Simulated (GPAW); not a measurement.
# Bands of GaGeTe along high-symmetry lines

GaGeTe in the trigonal space group R3̄m, a = 4.072 Å and c = 36.015 Å. The plot shows bands calculated in GPAW with the LDA functional (a plane-wave cutoff of 450 eV). Dots are the computed points. Zero is the top of the valence band.

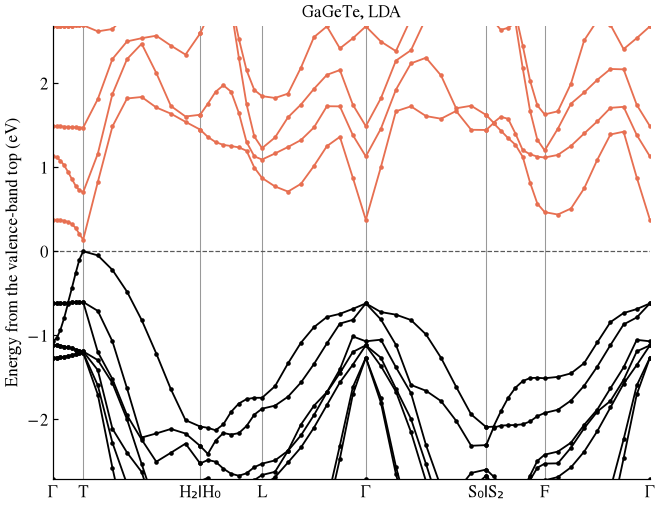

## Read from the plot

1. Where on the path is the highest filled state?
2. Where is the bottom of the conduction band?
3. Is the gap on this path direct, and how large is it?

## Answers

1. At T.
2. At T.
3. Direct, 0.14 eV.

No spin–orbit coupling is included, which for Te changes the bands noticeably.

Measured cost of this study's runs, whether or not they are used above (GPAW, LDA, GaGeTe, 6 atoms, cutoff 450 eV), all on 4 MPI ranks of Arm Neoverse V1, shared host:

| run | k-mesh | wall time |
| --- | --- | --- |
| SCF | 6×6×6 | 70 s |
| bands | – | 1.8 min |

Each time is that of one step. Some steps read the files of earlier runs, which need not all be listed here.
